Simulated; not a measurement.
# Infrared spectrum of LiF from first principles

LiF in the hexagonal space group P6₃mc, a = 3.029 Å and c = 4.649 Å. Zone-centre modes computed with LDA by linear response. Each line is drawn with a width of 10 cm⁻¹, chosen for the plot; the lines are those of transverse modes, and the longitudinal ones of polar modes lie higher.

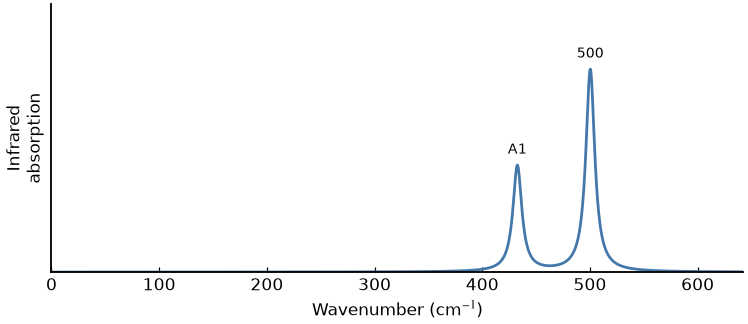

The primitive cell has four atoms, so there are 9 optical modes at the zone centre; they fall on six frequencies. The strongest infrared line is the one at 500.3 cm⁻¹.

| frequency (cm⁻¹) | modes | infrared (strongest = 100) |
| --- | --- | --- |
| 152.9 | 2 | 0 |
| 362.2 | 1 | 0 |
| 432.6 | 1 | 52 |
| 500.3 | 2 | 100 |
| 500.4 | 2 | 0 |
| 555.8 | 1 | 0 |

LiF normally takes another structure (Fm3̄m).

Measured cost: 9.4 s on 4 threads of Arm Neoverse V1, shared host (DFPT phonons, LDA, LiF, 4 atoms, k-mesh 9×9×4, cutoff 420 eV).
